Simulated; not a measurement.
# Lattice vibrations of PtTe₂ along high-symmetry lines

Moncheite (PtTe₂), trigonal, space group P3̄m1 (No. 164), with a = 4.092 Å and c = 5.354 Å. Frequencies computed with PBE from force constants that density-functional perturbation theory gave on 3 × 3 × 3 wavevectors (a plane-wave cutoff of 420 eV and 9 × 9 × 6 k-points), at the computed lattice constants. The density of states is smoothed a little. Dots mark the points of the path between which the lines are smooth curves.

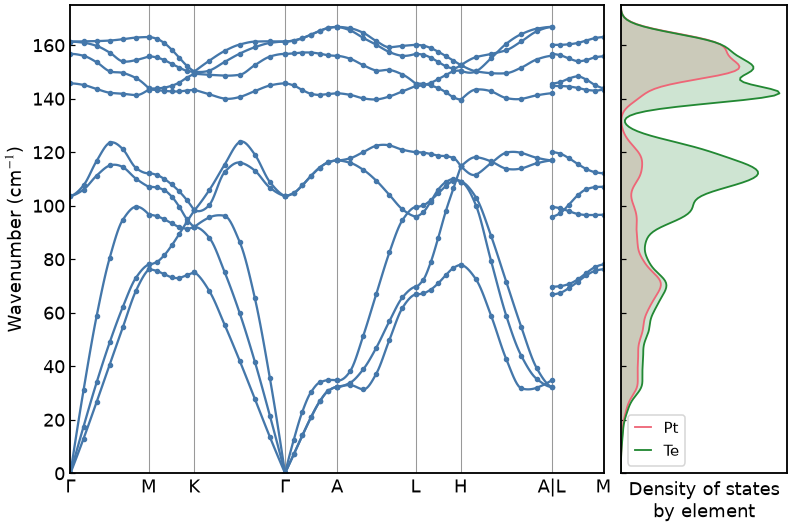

**What is the highest frequency on the path, in cm⁻¹ and in THz?** 167 cm⁻¹, which is 5.00 THz.

**Which of the acoustic branches coincide along a line from Γ?** Along Γ–A, for example, the two lowest branches coincide: they are the transverse acoustic pair, which reaches 32.2 cm⁻¹ at A.

**What do the slopes of the acoustic branches at Γ tell?** Next to Γ, towards M, the slopes of the three acoustic branches are 1.6, 2.2 and 4.0 km/s; these are the speeds of sound in that direction.

**What is the widest gap in the spectrum on these lines?** It runs from 124 to 140 cm⁻¹, with five branches below it.

Its layers are held together partly by dispersion forces, which PBE leaves out, so spacings and soft modes between them are uncertain.

The run (DFPT phonons and electron-phonon coupling, PBE, Te2Pt, 3 atoms, k-mesh 9×9×6, cutoff 420 eV, q-mesh 3×3×3, dense mesh 18×18×12) took 58 s on 1 × NVIDIA GB200 (shared by up to 2 runs) with 16 threads of Arm Neoverse V2, shared host.
